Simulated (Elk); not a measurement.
# Refractive index and extinction of PbI₂

PbI₂ in the trigonal space group P3̄m1, with a = 4.555 Å and c = 6.977 Å. The response was computed with PBE in Elk, from independent transitions between the bands, on a mesh of 12 × 12 × 6 k-points, with Lorentzian lines of 0.30 eV full width, widened afterwards by a Gaussian of 0.45 eV to dampen the ripples of the k-mesh. The curves follow from the dielectric function for the field across the optic axis.

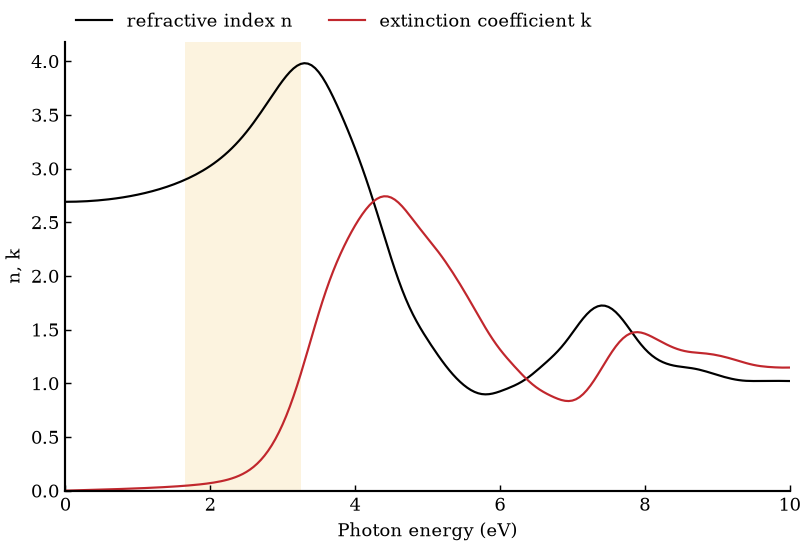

Far below the gap n is 2.69, and at 1 eV it has grown to 2.76. The smallest vertical gap on the mesh is 2.21 eV. n is largest at 3.3 eV, with 3.98. k, which sets how fast the wave dies away, is largest at 4.4 eV (2.74). Past its maximum n falls steeply while k is large: the anomalous dispersion of a strong absorption band. Visible light is shaded.

Weak waves in the curves can still stem from the k-mesh. The attraction between electron and hole is left out; it would move strength to lower energies. Local fields are left out too. Two errors of the gap work against each other: PBE as a rule makes it too small, and leaving out spin–orbit coupling, which is sizeable for Pb and I, as a rule makes it too large.

Measured cost of this study's runs, whether or not they are used above (Elk, PBE, LAPW, PbI2, 3 atoms, k-mesh 12×12×6), all on 4 threads of Arm Neoverse V1, shared host:

| run | wall time |
| --- | --- |
| SCF | 35 s |
| independent-particle spectrum | 3.2 s |

Each time is that of one step. Some steps read the files of earlier runs, which need not all be listed here.
